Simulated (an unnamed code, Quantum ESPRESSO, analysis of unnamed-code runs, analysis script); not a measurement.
**Where V_K puts its levels in K2TiF6 (P-3m1) (Quantum ESPRESSO)**

Aim: transition levels and formation energies of V_K in K2TiF6 (P-3m1), from a cell of 54 host atoms with 1 K taken out.

Calculated with Quantum ESPRESSO 7.5; Quantum ESPRESSO plane-wave DFT, PBEsol, GBRV 1.5 PBEsol potentials.

## Step 1: The structure

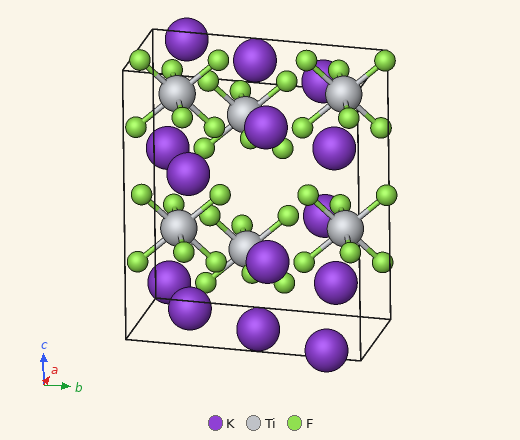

The cell as given, slightly off an axis (potassium purple, titanium light grey, fluorine green). Some periodic images of atoms are drawn too.

The cell holds 53 atoms: 11 K, 6 Ti and 36 F. Cell: a = 9.892 Å, b = 9.892 Å, c = 9.271 Å, α = 90.0°, β = 90.0°, γ = 120.0°. It derives from K2TiF6 (space group P-3m1). Nearest the centre at fractional (0.667, 0.667, 0.650): F41 at 2.81 Å, F44 at 2.81 Å, F37 at 2.81 Å, F47 at 2.88 Å, F49 at 2.88 Å, F51 at 2.88 Å, F50 at 2.88 Å, F52 at 2.88 Å.

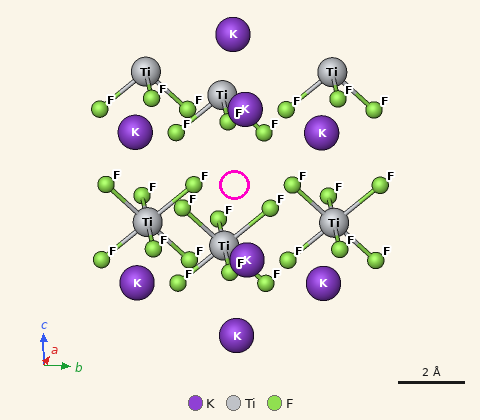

The atoms within 5 Å of the centre. A ring marks the centre wherever it is empty.

Coordinates:

```
CELL_PARAMETERS angstrom
8.56710 4.94622 0.00000
-8.56710 4.94622 0.00000
0.00000 0.00000 9.27080
ATOMIC_POSITIONS crystal
K 0.00000 0.66667 0.34984
K 0.33333 0.33333 0.34984
K 0.66667 0.00000 0.34984
K 0.00000 0.33333 0.15016
K 0.33333 0.00000 0.15016
K 0.66667 0.66667 0.15016
Ti 0.00000 0.00000 0.00000
Ti 0.33333 0.66667 0.00000
Ti 0.66667 0.33333 0.00000
F 0.15713 0.00000 0.38726
F 0.49046 0.66667 0.38726
F 0.82379 0.33333 0.38726
F 0.00000 0.15713 0.38726
F 0.33333 0.82379 0.38726
F 0.66667 0.49046 0.38726
F 0.17621 0.50954 0.38726
F 0.50954 0.17621 0.38726
F 0.84287 0.84287 0.38726
F 0.15713 0.15713 0.11274
F 0.49046 0.82379 0.11274
F 0.82379 0.49046 0.11274
F 0.17621 0.66667 0.11274
F 0.50954 0.33333 0.11274
F 0.84287 0.00000 0.11274
F 0.00000 0.84287 0.11274
F 0.33333 0.50954 0.11274
F 0.66667 0.17621 0.11274
K 0.00000 0.66667 0.84984
K 0.33333 0.33333 0.84984
K 0.66667 0.00000 0.84984
K 0.00000 0.33333 0.65016
K 0.33333 0.00000 0.65016
Ti 0.00000 0.00000 0.50000
Ti 0.33333 0.66667 0.50000
Ti 0.66667 0.33333 0.50000
F 0.15713 0.00000 0.88726
F 0.49046 0.66667 0.88726
F 0.82379 0.33333 0.88726
F 0.00000 0.15713 0.88726
F 0.33333 0.82379 0.88726
F 0.66667 0.49046 0.88726
F 0.17621 0.50954 0.88726
F 0.50954 0.17621 0.88726
F 0.84287 0.84287 0.88726
F 0.15713 0.15713 0.61274
F 0.49046 0.82379 0.61274
F 0.82379 0.49046 0.61274
F 0.17621 0.66667 0.61274
F 0.50954 0.33333 0.61274
F 0.84287 0.00000 0.61274
F 0.00000 0.84287 0.61274
F 0.33333 0.50954 0.61274
F 0.66667 0.17621 0.61274
```

Known beforehand: the electronic dielectric constant, (2.35, 2.35, 2.30), and the static one, (9.46, 9.46, 10.69), computed on the host (DFPT, PBEsol (unnamed code)).

The cell's shortest repeat is 9.3 Å.

## Step 2: Quantum ESPRESSO: the charge states

Each charge needs its own total energy at its own relaxed structure. Quantum ESPRESSO starts from the structures that the unnamed code relaxed in the same cell. A uniform background keeps charged cells neutral.

Method: Quantum ESPRESSO plane-wave DFT, PBEsol, GBRV 1.5 PBEsol potentials. One state in full; the table below says how the others differ.

pw.in

```
&CONTROL
  calculation = 'relax'
  prefix = 'pwscf'
  outdir = './tmp'
  pseudo_dir = './pseudo'
  tprnfor = .true.
  disk_io = 'low'
  nstep = 70
  forc_conv_thr = 0.00078
  etot_conv_thr = 0.0001
/
&SYSTEM
  ibrav = 0
  A = 9.89243658
  nat = 53
  ntyp = 3
  ecutwfc = 40
  ecutrho = 324
  nbnd = 216
  occupations = 'fixed'
  tot_charge = -1
  nosym = .true.
/
&ELECTRONS
  conv_thr = 5d-08
  electron_maxstep = 100
  mixing_beta = 0.5
/
&IONS
  ion_dynamics = 'bfgs'
/
ATOMIC_SPECIES
K     39.0983 k_pbesol_v1.4.uspp.F.UPF
Ti    47.8670 ti_pbesol_v1.4.uspp.F.UPF
F     18.9984 f_pbesol_v1.4.uspp.F.UPF
CELL_PARAMETERS alat
   0.8660254041    0.5000000002    0.0000000000
  -0.8660254041    0.5000000002    0.0000000000
   0.0000000000    0.0000000000    0.9371599887
ATOMIC_POSITIONS alat
K     -0.5807648670    0.3311782926    0.3334014344
K     -0.0005164387    0.3363085068    0.3333290086
[... 8 atom lines left out ...]
F     -0.1598745522    0.5739061419    0.3574675456
[... 3 atom lines left out ...]
F      0.1591562130    0.5739409196    0.3569283571
[... 2 atom lines left out ...]
F     -0.0003565715    0.8503624297    0.3576778192
[... 18 atom lines left out ...]
F     -0.1566568349    0.5758572681    0.8386946377
[... 3 atom lines left out ...]
F      0.1555198960    0.5761135710    0.8387240569
[... 2 atom lines left out ...]
F     -0.0005718641    0.8461770493    0.8388578634
[... 1 atom line left out ...]
F     -0.2991569888    0.6548505222    0.5707006972
F      0.2986634623    0.6550679061    0.5698381296
[... 1 atom line left out ...]
F      0.1588564078    0.4129945963    0.5702775324
F      0.7259703619    0.4307256073    0.5708435437
F     -0.7263902150    0.4309488430    0.5704179290
F     -0.1595271953    0.4126292164    0.5705001787
F      0.4277678746    0.4189258305    0.5739467212
K_POINTS crystal
1
0.25 0.25 0.25 1.0
```

pp_potential.in

```
&INPUTPP
  prefix = 'pwscf'
  outdir = './tmp'
  filplot = 'potential.dat'
  plot_num = 11
/
&PLOT
  nfile = 1
  filepp(1) = 'potential.dat'
  iflag = 3
  output_format = 6
  fileout = 'potential.cube'
/
```

The run is started by

```bash
> OMP_NUM_THREADS=1 mpirun -n 2 pw.x -in pw.in > pw.out
> OMP_NUM_THREADS=1 mpirun -n 2 pp.x -in pp_potential.in > pp_potential.out
```

Output:

```text
[shortened: banners, details of potentials and solvers, and blank lines are left out]
     bravais-lattice index     =            0
     lattice parameter (alat)  =      18.6940  a.u.
     unit-cell volume          =    5302.1352 (a.u.)^3
     number of atoms/cell      =           53
     number of atomic types    =            3
     number of electrons       =       424.00
     number of Kohn-Sham states=          216
     kinetic-energy cutoff     =      40.0000  Ry
     charge density cutoff     =     324.0000  Ry
     scf convergence threshold =      5.0E-08
     mixing beta               =       0.5000
     number of iterations used =            8  plain     mixing
     energy convergence thresh.=      1.0E-04
     force convergence thresh. =      7.8E-04
     Exchange-correlation= SLA  PW   PSX  PSC
                           (   1   4  10   8   0   0   0)
     nstep                     =           70
     crystal axes: (cart. coord. in units of alat)
               a(1) = (   0.866025   0.500000   0.000000 )
               a(2) = (  -0.866025   0.500000   0.000000 )
               a(3) = (   0.000000   0.000000   0.937160 )
     PseudoPot. # 1 for K  read from file:
     k_pbesol_v1.4.uspp.F.UPF
     Pseudo is Ultrasoft + core correction, Zval =  9.0
[...]
PseudoPot. # 2 for Ti read from file:
     ti_pbesol_v1.4.uspp.F.UPF
     Pseudo is Ultrasoft + core correction, Zval = 12.0
[...]
PseudoPot. # 3 for F  read from file:
     f_pbesol_v1.4.uspp.F.UPF
     Pseudo is Ultrasoft, Zval =  7.0
     atomic species   valence    mass     pseudopotential
     K                 9.00    39.09830     K ( 1.00)
     Ti               12.00    47.86700     Ti( 1.00)
     F                 7.00    18.99840     F ( 1.00)
     No symmetry found
     site n.     atom                  positions (alat units)
         1        K      tau(   1) = (  -0.5807649   0.3311783   0.3334014  )
[...]
number of k points=     1
                       cart. coord. in units 2pi/alat
        k(    1) = (   0.0000000   0.5000000   0.2667634), wk =   2.0000000
     Dense  grid:   522521 G-vectors     FFT dimensions: ( 108, 108, 108)
     Smooth grid:   181151 G-vectors     FFT dimensions: (  75,  75,  72)
     Check: negative core charge=   -0.000006
     starting charge     411.4594, renormalised to     424.0000
     Self-consistent Calculation
     iteration #  1     ecut=    40.00 Ry     beta= 0.50
     total energy              =   -3093.66245334 Ry
     estimated scf accuracy    <       1.76290598 Ry
     iteration #  2     ecut=    40.00 Ry     beta= 0.50
[...]
total energy              =   -3094.14508487 Ry
     estimated scf accuracy    <       0.00000009 Ry
     iteration # 16     ecut=    40.00 Ry     beta= 0.50
[...]
k = 0.0000 0.5000 0.2668 ( 22684 PWs)   bands (ev):
   -53.6423 -53.6412 -53.6410 -53.6061 -53.6060 -53.6050 -30.1476 -30.1464
[...]
highest occupied, lowest unoccupied level (ev):     1.2836    6.2738
!    total energy              =   -3094.14508487 Ry
     estimated scf accuracy    <       0.00000001 Ry
[...]
convergence has been achieved in  16 iterations
     Forces acting on atoms (cartesian axes, Ry/au):
     atom    1 type  1   force =    -0.00014629   -0.00009456   -0.00043118
[...]
Total force =     0.004586     Total SCF correction =     0.000356
[...]
bfgs converged in   1 scf cycles and   0 bfgs steps
[...]
End of BFGS Geometry Optimization
     Final energy             =   -3094.1450848658 Ry
[...]
ATOMIC_POSITIONS (alat)
K               -0.5807648670        0.3311782926        0.3334014344
[...]
JOB DONE.
```

Run time: 5.5 min. Hardware: 2 MPI ranks of Arm Neoverse V1, shared host; peak memory 2.2 GiB.

The runs, on 2 MPI ranks of Arm Neoverse V1, shared host:

```csv
charge,moment held (μB),k-points,occupations,outcome,force calls,largest force component (eV/Å),time
−1,no spin,"one point at (¼, ¼, ¼)",fixed,converged,1,0.020,5.5 min
0,1,"one point at (¼, ¼, ¼)",0.01 eV wide,converged,1,0.016,16 min
+1,no spin,"one point at (¼, ¼, ¼)",0.01 eV wide,not converged,-,-,24 min
+1,2,"one point at (¼, ¼, ¼)",fixed,converged,1,0.016,21 min
```

## Step 3: Corrections and levels

A charged cell interacts with its periodic copies and the background. The energy of a point charge, screened by the host's static dielectric constant, removes the leading part. The potential at far atoms (Gaussian weight of 0.7 Å), less the host's and less the model's, gives a shift, which enters times the charge.

The host is the defect-free supercell at the same k-points; band edges come from the unit cell, dense mesh. Chemical potentials: F (F2 molecule), K (bcc) and Ti (hcp), in the same program.

Quantum ESPRESSO, by state, in eV:

```csv
charge,moment (μB),"energy over the host, electrons at the valence top",point-charge term,shift at far sites,its spread,correction
−1,0,781.060,0.226,-0.279,0.032,0.505
0,1,781.429,0.000,-0.376,0.032,0.000
+1,2,781.883,0.226,-0.476,0.065,-0.250
```

Potentials at atomic sites for charge −1, some of the atoms:

```csv
atom,"distance from the model charge, at the starting site (Å)",potential less the host's (eV),point-charge model (eV)
F44,2.883,-0.335,0.095
F50,2.981,-0.396,0.062
F49,2.986,-0.397,0.062
F18,3.082,-0.309,0.067
K28,3.509,-0.374,0.006
Ti33,3.606,-0.333,-0.003
K1,4.250,-0.421,-0.045
K6,4.598,-0.563,0.000
Ti8,4.692,-0.400,-0.064
F39,4.852,-0.351,-0.071
F42,4.864,-0.350,-0.072
F48,4.908,-0.286,-0.051
F12,5.003,-0.317,-0.076
F16,5.008,-0.315,-0.077
F24,5.207,-0.364,-0.067
F26,5.212,-0.362,-0.068
F19,6.526,-0.376,-0.100
K5,7.339,-0.397,-0.110
```

Levels between the charges obtained, the lowest state of each, in eV from the valence top:

```csv
level,corrected,uncorrected
(+1/0),-0.204,-0.454
(0/−1),0.136,-0.369
```

Chemical potentials of the elements' reference phases in the same program. Formation energies (elemental references), with the Fermi level at the valence top and at the conduction bottom (gap 4.99 eV):

```csv
charge,at valence top (eV),at conduction bottom (eV),correction included (eV)
+1,7.22,12.21,-0.25
0,7.02,7.02,0.00
−1,7.15,2.16,0.51
```

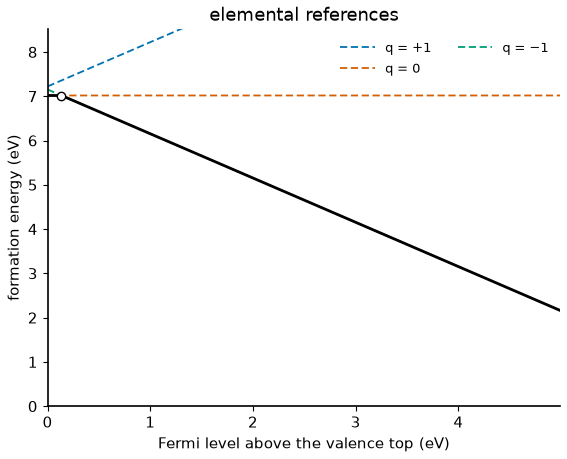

Formation energy against Fermi level; the thick line follows the lowest charge state and circles mark the transition levels.

## Step 4: Summary of results

```
gap of the host                                                                                             : 4.99 eV
formation energy at charge minus 1, Fermi level at the valence top, the exchanged atoms from their elements : 7.15 eV
```

**Reading.** With Quantum ESPRESSO, V_K has (0/−1) at 0.14 eV from the valence top, in doubt (see the remarks), in a gap of 4.99 eV (charges −1 to +1 were run). The largest correction, 0.505 eV at charge −1, is 0.226 eV from the point charge and 0.279 eV from the shift. Of the steps between neighbouring charges, (+1/0) (-0.20 eV) lies outside the gap. Where such a step puts a carrier into a host band, it costs more at these k-points than at the band edge (no band-filling term is applied), and its value means little; where the carrier stays bound, the too small gap or a large relaxation puts the step outside. (0/−1) stands at 0.14 eV corrected and at 0.01 eV with the shift of the neutral cell alone; the second value is within 0.25 eV of a band edge or past it. The correction assumes a bound carrier. (0/−1) lies within 0.15 eV of a band edge, inside the error of the method. At charge 0 the farther half of the atoms holds 67 % of the site moments, so the unpaired carrier is spread over the cell. At charge 0 and +1 the lowest empty level stands within 0.1 eV of the host's valence top or under it, so that hole isn't clearly bound. Limits: one k-point off the zone centre stands for the whole zone; PBEsol makes the gap too small and tends to spread out bound carriers.

[Logs are printed without paths, hosts, clocks, repeated set-up lines and the standing remarks that a program may print on its own settings, such as how far it seeks lower states.]

[Hosts, paths, dates, database ids (printed as entryN), source tags and the programs' standing remarks are cut or masked in the printed files.]

[Where a table of states has a column of steps, it counts the stored structures, which are thinned; the runs took as many ionic steps or more.]

[For some hosts the program warned that the k-mesh of the response run may be too coarse for force constants and the static dielectric constant; such warnings are not shown here.]
